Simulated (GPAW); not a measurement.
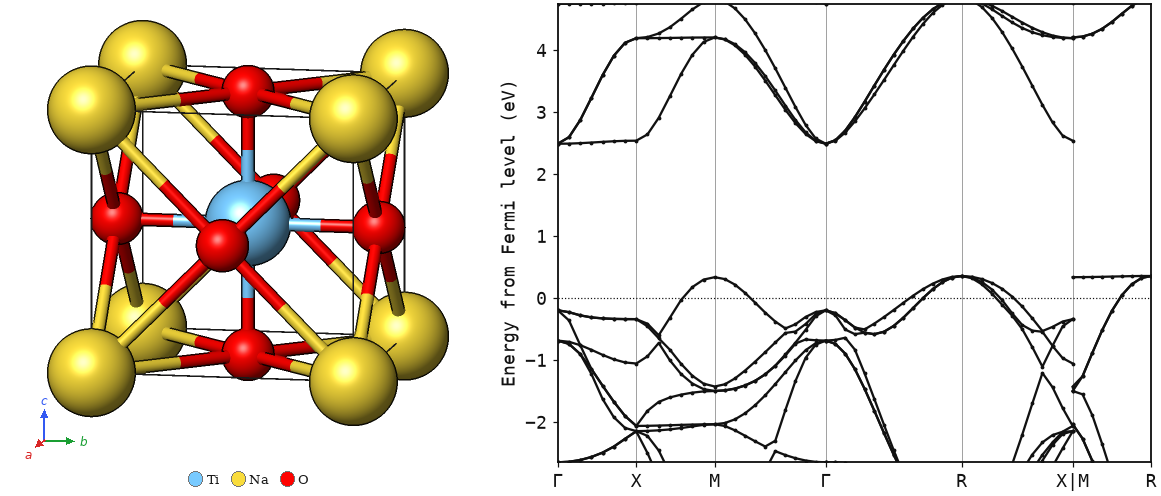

Band structure, beside the structure. Energies are counted from the Fermi level.

System: cubic perovskite-type NaTiO₃, space group Pm-3m, 5 atoms in the cell; cubic a = 3.902 Å.

GPAW 26.7.0; PBEsol, PAW data sets generated in the run's folder for this functional, no spin polarisation, no spin-orbit coupling, 6×6×6 k mesh, 800 eV cutoff, Fermi-Dirac smearing of 0.05 eV.

Q: Metal, semiconductor or insulator?

A: A metal: 3 bands cross the Fermi level along this path.

Q: On which lines of the path do bands cross the Fermi level?

A: Bands cross the Fermi level on X–M, M–Γ, Γ–R, R–X and M–R, and not on Γ–X.

Q: Which levels at X lie nearest to the Fermi level?

A: At X the nearest levels lie 0.34 eV below and 2.54 eV above the Fermi level.

An odd number of electrons without spin polarisation forces a metal; a magnetic or distorted state may lie lower. Semilocal functionals often make such compounds metallic where correlation or magnetic order opens a gap, which also shifts bond lengths. The k mesh is thin for a metal, so its Fermi level is uncertain. The cell is at −5 GPa in this functional. The cell comes from a database of computed structures, and whether it is the stable form of this composition wasn't checked. Bands are joined in order of energy, so crossings between the computed points show as kinks or gaps.

Timing: the PBEsol band structure behind this (5 atoms in its input) took 2.5 min of wall time on one thread of Intel Xeon Platinum 8259CL (Skylake/Cascade Lake). The host was shared with other jobs.
